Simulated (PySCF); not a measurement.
# SnI: changing the method, part 3 of 3

PySCF 2.14.0; each run moves one setting of the base script, with the edits that it forces. The steps go on from the part before.

## 6. Gradient

Variant 4 changes step after the SCF: mp2 → gradient.

Input file input.py:

```python
from pyscf import gto, scf

mol = gto.M(
    atom='Sn 0 0 0; I 0 0 2.66',
    basis='def2-svp',
    ecp={'Sn': 'def2-svp', 'I': 'def2-svp'},
    charge=0,
    spin=1,
    verbose=4,
)
mf = scf.UHF(mol)
mf.kernel()
mf.nuc_grad_method().kernel()
mf.dip_moment()
print('orbital energies (hartree):', [e[max(0, n-3):n+3].round(4) for e, n in zip(mf.mo_energy, mol.nelec)])
```

On the command line:

```
$ OMP_NUM_THREADS=1 python input.py
```

The program printed:

```text
PySCF version 2.14.0

[INPUT] verbose = 4
[INPUT] num. atoms = 2
[INPUT] num. electrons = 47
[INPUT] charge = 0
[INPUT] spin (= nelec alpha-beta = 2S) = 1
[INPUT] symmetry False subgroup None
[INPUT] Mole.unit = angstrom
[INPUT] Symbol           X                Y                Z      unit          X                Y                Z       unit  Magmom
[INPUT]  1 Sn     0.000000000000   0.000000000000   0.000000000000 AA    0.000000000000   0.000000000000   0.000000000000 Bohr   0.0
[INPUT]  2 I      0.000000000000   0.000000000000   2.660000000000 AA    0.000000000000   0.000000000000   5.026671491343 Bohr   0.0

nuclear repulsion = 109.416340603759
number of shells = 20
number of NR pGTOs = 122
number of NR cGTOs = 52
basis = def2-svp
ecp = {'Sn': 'def2-svp', 'I': 'def2-svp'}

******** <class 'pyscf.scf.uhf.UHF'> ********
method = UHF
initial guess = minao
damping factor = 0
level_shift factor = 0
DIIS = <class 'pyscf.scf.diis.CDIIS'>
diis_start_cycle = 1
diis_space = 8
diis_damp = 0
SCF conv_tol = 1e-09
SCF conv_tol_grad = None
SCF max_cycles = 50
direct_scf = True
direct_scf_tol = 1e-13
number electrons alpha = 24  beta = 23
Set gradient conv threshold to 3.16228e-05
init E= -454.428380034986

[... the frontier-level lines of each cycle are left out ...]

cycle= 1 E= -508.763878218579  delta_E= -54.3  |g|= 1.75  |ddm|=  6.8
cycle= 2 E= -509.728501573969  delta_E= -0.965  |g|= 0.802  |ddm|= 4.12
cycle= 3 E= -510.033479425631  delta_E= -0.305  |g|= 0.141  |ddm|= 1.21
cycle= 4 E= -510.048092382171  delta_E= -0.0146  |g|= 0.0349  |ddm|= 0.298
cycle= 5 E= -510.049387880331  delta_E= -0.0013  |g|= 0.0097  |ddm|= 0.0725
cycle= 6 E= -510.049598848298  delta_E= -0.000211  |g|= 0.00294  |ddm|= 0.0338
cycle= 7 E= -510.04962546925  delta_E= -2.66e-05  |g|= 0.00116  |ddm|= 0.0124
cycle= 8 E= -510.049630066866  delta_E= -4.6e-06  |g|= 0.000375  |ddm|= 0.00553
cycle= 9 E= -510.049630533136  delta_E= -4.66e-07  |g|= 0.000138  |ddm|= 0.00172
cycle= 10 E= -510.049630614587  delta_E= -8.15e-08  |g|= 7.17e-05  |ddm|= 0.000741
cycle= 11 E= -510.049630643607  delta_E= -2.9e-08  |g|= 2.73e-05  |ddm|= 0.000568
cycle= 12 E= -510.049630647646  delta_E= -4.04e-09  |g|= 9.65e-06  |ddm|= 0.000233
cycle= 13 E= -510.049630648021  delta_E= -3.75e-10  |g|= 3.79e-06  |ddm|= 6.5e-05
Extra cycle  E= -510.049630648057  delta_E= -3.51e-11  |g|= 2.37e-06  |ddm|= 1.04e-05
converged SCF energy = -510.049630648057  <S^2> = 0.76199444  2S+1 = 2.0119587

******** <class 'pyscf.grad.uhf.Gradients'> for <class 'pyscf.scf.uhf.UHF'> ********
unit = Eh/Bohr
--------------- UHF gradients ---------------
         x                y                z
0 Sn     0.0000000000    -0.0000000000     0.0220345346
1 I    -0.0000000000     0.0000000000    -0.0220345346
----------------------------------------------
Dipole moment(X, Y, Z, Debye):  0.00000, -0.00000, -2.48153
orbital energies (hartree): [array([-0.3732, -0.3726, -0.2628, -0.017 ,  0.0719,  0.2424]), array([-0.3732, -0.3667, -0.3575, -0.0029,  0.0359,  0.0854])]
```

Wall time 3.6 s (1 thread of Arm Neoverse V1, shared host).

Result: E(SCF) = -510.049631 Eh (no change), 13 cycles, ⟨S²⟩ = 0.762, μ = 2.48 D, gradient on the second atom -0.0220 Eh/bohr.

## 7. Mn15l (UKS)

Variant 5 changes functional: none (Hartree–Fock) → mn15l; SCF type: UHF → UKS; step after the SCF: mp2 → analyze.

Input file input.py:

```python
from pyscf import gto, dft

mol = gto.M(
    atom='Sn 0 0 0; I 0 0 2.66',
    basis='def2-svp',
    ecp={'Sn': 'def2-svp', 'I': 'def2-svp'},
    charge=0,
    spin=1,
    verbose=4,
)
mf = dft.UKS(mol, xc='mn15l')
mf.kernel()
mf.mulliken_pop()
mf.dip_moment()
print('orbital energies (hartree):', [e[max(0, n-3):n+3].round(4) for e, n in zip(mf.mo_energy, mol.nelec)])
```

On the command line:

```
$ OMP_NUM_THREADS=1 python input.py
```

The program printed:

```text
PySCF version 2.14.0

[INPUT] verbose = 4
[INPUT] num. atoms = 2
[INPUT] num. electrons = 47
[INPUT] charge = 0
[INPUT] spin (= nelec alpha-beta = 2S) = 1
[INPUT] symmetry False subgroup None
[INPUT] Mole.unit = angstrom
[INPUT] Symbol           X                Y                Z      unit          X                Y                Z       unit  Magmom
[INPUT]  1 Sn     0.000000000000   0.000000000000   0.000000000000 AA    0.000000000000   0.000000000000   0.000000000000 Bohr   0.0
[INPUT]  2 I      0.000000000000   0.000000000000   2.660000000000 AA    0.000000000000   0.000000000000   5.026671491343 Bohr   0.0

nuclear repulsion = 109.416340603759
number of shells = 20
number of NR pGTOs = 122
number of NR cGTOs = 52
basis = def2-svp
ecp = {'Sn': 'def2-svp', 'I': 'def2-svp'}

******** <class 'pyscf.dft.uks.UKS'> ********
method = UKS
initial guess = minao
damping factor = 0
level_shift factor = 0
DIIS = <class 'pyscf.scf.diis.CDIIS'>
diis_start_cycle = 1
diis_space = 8
diis_damp = 0
SCF conv_tol = 1e-09
SCF conv_tol_grad = None
SCF max_cycles = 50
direct_scf = True
direct_scf_tol = 1e-13
number electrons alpha = 24  beta = 23
XC library pyscf.dft.libxc version 7.0.0
    S. Lehtola, C. Steigemann, M. J.T. Oliveira, and M. A.L. Marques.,  SoftwareX 7, 1–5 (2018)
XC functionals = mn15l
    H. S. Yu, X. He, and D. G. Truhlar.,  J. Chem. Theory Comput. 12, 1280-1293 (2016)
    H. S. Yu, X. He, and D. G. Truhlar.,  J. Chem. Theory Comput. 12, 1280-1293 (2016)
radial grids:
    Treutler-Ahlrichs [JCP 102, 346 (1995); DOI:10.1063/1.469408] (M4) radial grids

becke partition: Becke, JCP 88, 2547 (1988); DOI:10.1063/1.454033
pruning grids: <function nwchem_prune>
grids dens level: 3
symmetrized grids: False
atomic radii adjust function: <function treutler_atomic_radii_adjust>
small_rho_cutoff = 0
Set gradient conv threshold to 3.16228e-05
tot grids = 43920
init E= -456.316175643283

[... the frontier-level lines of each cycle are left out ...]

cycle= 1 E= -508.158627127342  delta_E= -51.8  |g|= 2.49  |ddm|= 7.49

cycle= 2 E= -506.146338209803  delta_E= 2.01  |g|= 2.41  |ddm|= 6.83
cycle= 3 E= -509.574151688152  delta_E= -3.43  |g|= 0.876  |ddm|= 4.61
cycle= 4 E= -510.241003755055  delta_E= -0.667  |g|= 0.343  |ddm|= 2.36
cycle= 5 E= -510.319291339232  delta_E= -0.0783  |g|= 0.111  |ddm|= 0.716
cycle= 6 E= -510.327850924749  delta_E= -0.00856  |g|= 0.0332  |ddm|= 0.241
cycle= 7 E= -510.328804276005  delta_E= -0.000953  |g|= 0.00457  |ddm|= 0.0579
cycle= 8 E= -510.328818044247  delta_E= -1.38e-05  |g|= 0.00108  |ddm|= 0.0082
cycle= 9 E= -510.328819696323  delta_E= -1.65e-06  |g|= 0.000473  |ddm|= 0.00364
cycle= 10 E= -510.328820042355  delta_E= -3.46e-07  |g|= 0.000116  |ddm|= 0.0016
cycle= 11 E= -510.328820061826  delta_E= -1.95e-08  |g|= 2.58e-05  |ddm|= 0.000337
cycle= 12 E= -510.328820062504  delta_E= -6.78e-10  |g|= 4.65e-06  |ddm|= 8.23e-05
Extra cycle  E= -510.328820062553  delta_E= -4.87e-11  |g|= 4.75e-06  |ddm|= 5.36e-05
converged SCF energy = -510.328820062553  <S^2> = 0.75520319  2S+1 = 2.0051964
 ** Mulliken pop       alpha | beta **
pop of  0 Sn 4s        0.79706 | 0.79725
pop of  0 Sn 5s        0.21757 | 0.21690
pop of  0 Sn 6s        0.68699 | 0.66117
pop of  0 Sn 7s        0.28055 | 0.29898
pop of  0 Sn 4px       0.54845 | 0.54910
pop of  0 Sn 4py       0.53208 | 0.54962
pop of  0 Sn 4pz       0.54315 | 0.54402
pop of  0 Sn 5px       0.44776 | 0.44721
pop of  0 Sn 5py       0.47070 | 0.44721
pop of  0 Sn 5pz       0.45499 | 0.45419
pop of  0 Sn 6px       0.05537 | 0.04122
pop of  0 Sn 6py       0.46253 | 0.02477
pop of  0 Sn 6pz       0.19444 | 0.17283
pop of  0 Sn 7px       0.05829 | 0.04960
pop of  0 Sn 7py       0.52276 | 0.03255
pop of  0 Sn 7pz       0.07657 | 0.07966
pop of  0 Sn 4dxy      0.96678 | 0.97205
pop of  0 Sn 4dyz      0.96696 | 0.97175
pop of  0 Sn 4dz^2     0.96780 | 0.97033
pop of  0 Sn 4dxz      0.96840 | 0.96956
pop of  0 Sn 4dx2-y2    0.96771 | 0.97193
pop of  0 Sn 5dxy      0.03322 | 0.02800
pop of  0 Sn 5dyz      0.04214 | 0.03497
pop of  0 Sn 5dz^2     0.04863 | 0.04270
pop of  0 Sn 5dxz      0.04103 | 0.03890
pop of  0 Sn 5dx2-y2    0.03233 | 0.02949
pop of  1 I 4s        0.90999 | 0.90999
pop of  1 I 5s        0.11026 | 0.11026
pop of  1 I 6s        0.65362 | 0.65299
pop of  1 I 7s        0.30892 | 0.31144
pop of  1 I 4px       0.49004 | 0.48963
pop of  1 I 4py       0.48585 | 0.48849
pop of  1 I 4pz       0.49196 | 0.49116
pop of  1 I 5px       0.51600 | 0.51657
pop of  1 I 5py       0.52170 | 0.51819
pop of  1 I 5pz       0.51304 | 0.51409
pop of  1 I 6px       0.41566 | 0.42157
pop of  1 I 6py       0.47605 | 0.43765
pop of  1 I 6pz       0.39174 | 0.40364
pop of  1 I 7px       0.46442 | 0.47440
pop of  1 I 7py       0.50306 | 0.49313
pop of  1 I 7pz       0.34565 | 0.35978
pop of  1 I 4dxy      0.97657 | 0.97671
pop of  1 I 4dyz      0.97636 | 0.97621
pop of  1 I 4dz^2     0.97562 | 0.97563
pop of  1 I 4dxz      0.97615 | 0.97609
pop of  1 I 4dx2-y2    0.97657 | 0.97671
pop of  1 I 5dxy      0.02344 | 0.02329
pop of  1 I 5dyz      0.03217 | 0.02546
pop of  1 I 5dz^2     0.03140 | 0.03150
pop of  1 I 5dxz      0.02608 | 0.02616
pop of  1 I 5dx2-y2    0.02344 | 0.02330
In total            24.00000 | 23.00000
 ** Mulliken atomic charges   ( Nelec_alpha | Nelec_beta ) **
charge of  0Sn =      0.21978  (    11.38427     10.39595 )
charge of  1I =     -0.21978  (    12.61573     12.60405 )
Dipole moment(X, Y, Z, Debye):  0.00000, -0.00000, -1.72563
orbital energies (hartree): [array([-0.26  , -0.2577, -0.1432, -0.1369, -0.0455,  0.1128]), array([-0.2592, -0.2583, -0.2505, -0.126 , -0.087 , -0.035 ])]
```

Wall time 7.1 s (1 thread of Arm Neoverse V1, shared host); peak memory 0.23 GiB.

Outcome: E(SCF) = -510.328820 Eh, 12 cycles, ⟨S²⟩ = 0.755, μ = 1.73 D.

## 8. Frequency run

Variant 6 changes step after the SCF: mp2 → frequency.

Input file input.py:

```python
from pyscf import gto, scf
from pyscf.hessian import thermo

mol = gto.M(
    atom='Sn 0 0 0; I 0 0 2.66',
    basis='def2-svp',
    ecp={'Sn': 'def2-svp', 'I': 'def2-svp'},
    charge=0,
    spin=1,
    verbose=4,
)
mf = scf.UHF(mol)
mf.kernel()
hess = mf.Hessian().kernel()
print('wavenumber (cm^-1) =', thermo.harmonic_analysis(mol, hess)['freq_wavenumber'].round(1))
mf.dip_moment()
print('orbital energies (hartree):', [e[max(0, n-3):n+3].round(4) for e, n in zip(mf.mo_energy, mol.nelec)])
```

On the command line:

```
$ OMP_NUM_THREADS=1 python input.py
```

The program printed:

```text
PySCF version 2.14.0

[INPUT] verbose = 4
[INPUT] num. atoms = 2
[INPUT] num. electrons = 47
[INPUT] charge = 0
[INPUT] spin (= nelec alpha-beta = 2S) = 1
[INPUT] symmetry False subgroup None
[INPUT] Mole.unit = angstrom
[INPUT] Symbol           X                Y                Z      unit          X                Y                Z       unit  Magmom
[INPUT]  1 Sn     0.000000000000   0.000000000000   0.000000000000 AA    0.000000000000   0.000000000000   0.000000000000 Bohr   0.0
[INPUT]  2 I      0.000000000000   0.000000000000   2.660000000000 AA    0.000000000000   0.000000000000   5.026671491343 Bohr   0.0

nuclear repulsion = 109.416340603759
number of shells = 20
number of NR pGTOs = 122
number of NR cGTOs = 52
basis = def2-svp
ecp = {'Sn': 'def2-svp', 'I': 'def2-svp'}

******** <class 'pyscf.scf.uhf.UHF'> ********
method = UHF
initial guess = minao
damping factor = 0
level_shift factor = 0
DIIS = <class 'pyscf.scf.diis.CDIIS'>
diis_start_cycle = 1
diis_space = 8
diis_damp = 0
SCF conv_tol = 1e-09
SCF conv_tol_grad = None
SCF max_cycles = 50
direct_scf = True
direct_scf_tol = 1e-13
number electrons alpha = 24  beta = 23
Set gradient conv threshold to 3.16228e-05
init E= -454.428380034986

[... the frontier-level lines of each cycle are left out ...]

cycle= 1 E= -508.763878218579  delta_E= -54.3  |g|= 1.75  |ddm|=  6.8
cycle= 2 E= -509.728501573969  delta_E= -0.965  |g|= 0.802  |ddm|= 4.12
cycle= 3 E= -510.033479425631  delta_E= -0.305  |g|= 0.141  |ddm|= 1.21
cycle= 4 E= -510.048092382171  delta_E= -0.0146  |g|= 0.0349  |ddm|= 0.298
cycle= 5 E= -510.049387880331  delta_E= -0.0013  |g|= 0.0097  |ddm|= 0.0725
cycle= 6 E= -510.049598848298  delta_E= -0.000211  |g|= 0.00294  |ddm|= 0.0338
cycle= 7 E= -510.04962546925  delta_E= -2.66e-05  |g|= 0.00116  |ddm|= 0.0124
cycle= 8 E= -510.049630066866  delta_E= -4.6e-06  |g|= 0.000375  |ddm|= 0.00553
cycle= 9 E= -510.049630533136  delta_E= -4.66e-07  |g|= 0.000138  |ddm|= 0.00172
cycle= 10 E= -510.049630614587  delta_E= -8.15e-08  |g|= 7.17e-05  |ddm|= 0.000741
cycle= 11 E= -510.049630643607  delta_E= -2.9e-08  |g|= 2.73e-05  |ddm|= 0.000568
cycle= 12 E= -510.049630647646  delta_E= -4.04e-09  |g|= 9.65e-06  |ddm|= 0.000233
cycle= 13 E= -510.049630648021  delta_E= -3.75e-10  |g|= 3.79e-06  |ddm|= 6.5e-05
Extra cycle  E= -510.049630648057  delta_E= -3.51e-11  |g|= 2.37e-06  |ddm|= 1.04e-05
converged SCF energy = -510.049630648057  <S^2> = 0.76199444  2S+1 = 2.0119587
wavenumber (cm^-1) = [231.6]
Dipole moment(X, Y, Z, Debye):  0.00000, -0.00000, -2.48153
orbital energies (hartree): [array([-0.3732, -0.3726, -0.2628, -0.017 ,  0.0719,  0.2424]), array([-0.3732, -0.3667, -0.3575, -0.0029,  0.0359,  0.0854])]
```

Run time: 20 s. Hardware: 1 thread of Arm Neoverse V1, shared host.

This run: E(SCF) = -510.049631 Eh (no change), 13 cycles, ⟨S²⟩ = 0.762, μ = 2.48 D, wavenumbers 232 cm⁻¹.

The bond length is a typed value, not an optimised one, so the wavenumber is not that of the minimum.

## 9. Side by side

This closing draws on all 3 parts.

| run | E(SCF) (hartree) | from base (eV) | cycles | gap, α spin (eV) | SCF dipole (D) | after the SCF |
| --- | --- | --- | --- | --- | --- | --- |
| base | -510.049631 | 0 | 13 | 6.69 | 2.48 | MP2 correlation -5.078 eV, core frozen |
| SCF alone | -510.049631 | 0.0000 | 13 | 6.69 | 2.48 | n/a |
| CASSCF (ROHF) | -510.046374 | +0.0886 | 11 | n/a | 2.47 | n/a |
| b3lyp5 (UKS) | -512.020957 | not comparable | 12 | 1.28 | 1.84 | n/a |
| gradient | -510.049631 | 0.0000 | 13 | 6.69 | 2.48 | n/a |
| mn15l (UKS) | -510.328820 | not comparable | 12 | 0.17 | 1.73 | n/a |
| frequency run | -510.049631 | 0.0000 | 13 | 6.69 | 2.48 | highest mode 232 cm⁻¹ |

Wall time on 1 thread of Arm Neoverse V1, shared host, start-up included: base 1.4 s; SCF alone 1.1 s; CASSCF (ROHF) 1.8 s; b3lyp5 (UKS) 4.4 s; gradient 3.6 s; mn15l (UKS) 7.1 s; frequency run 20 s.

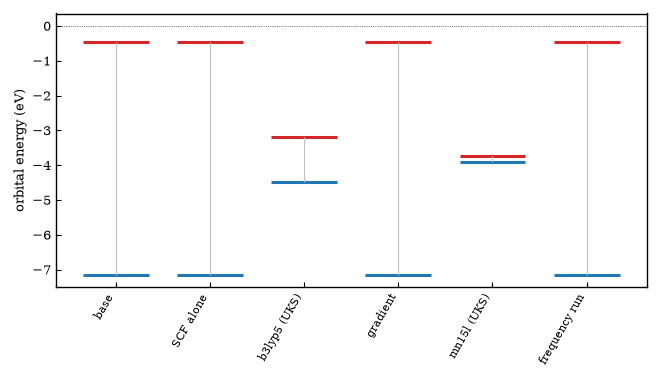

Highest filled (blue) and lowest empty (red) level of each run. Open-shell runs show the α spin alone.

The α-spin gap between the frontier levels is 0.2 eV with mn15l (0 % exact exchange) and 1.3 eV with b3lyp5 (20 %): exact exchange opens it. A lower total energy from another functional means nothing by itself. The dearest run is “frequency run”, at 20 s against 1.4 s.
